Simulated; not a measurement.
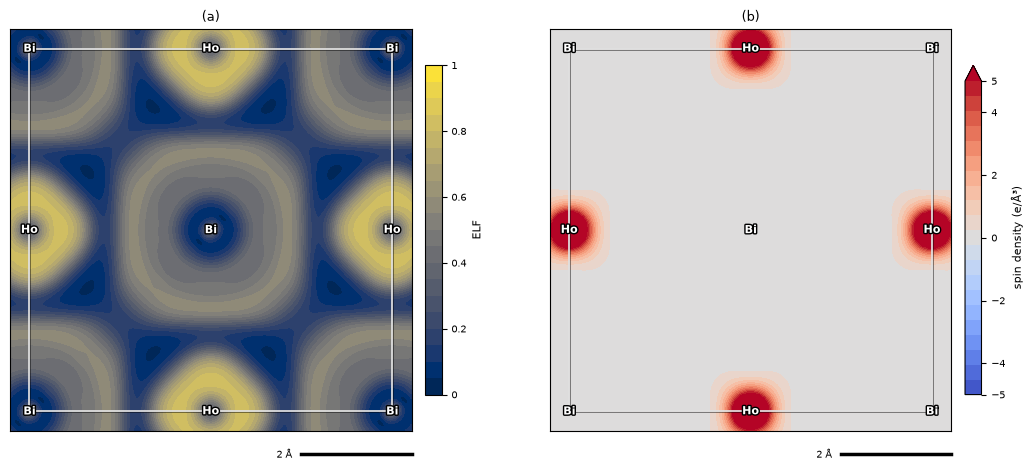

Figure 1: HoBi. (a) ELF; (b) magnetisation density (up minus down) on the (100) plane of the conventional cell.

Space group Fm-3m; the SCF solution may not be the lowest one; no Hubbard U on the f states and no spin–orbit coupling; spin-polarised.

The calculation used Kohn-Sham DFT of a periodic cell, BLYP, built-in PAW.

What do the fields say about this system?

Atoms in the plane: Bi and Ho. Ho–Bi (3.27 Å): the ELF peaks at about 0.55 in the valence shell of Bi, 1.4 Å from its nucleus, and drops to about 0.15 between the two atoms; no shared electron pair shows on this line. The features right at Ho lie inside the PAW spheres, where the map follows smoothed inner orbitals and isn't to be read closely. The spin density sits on Ho: +3.5 μB (×4) in one cell of 8 atoms: parallel moments, as they must be, since the calculation's own cell holds one magnetic site. The cell of the calculation (2 atoms) carries 3.6 μB of net spin moment.

The BLYP cell relaxation behind this (2 atoms in its input) took 12 s on 2 threads of AMD EPYC 7R13 (Zen 3), with a peak memory of 0.46 GiB. The host was shared with other jobs. The program was a development build.
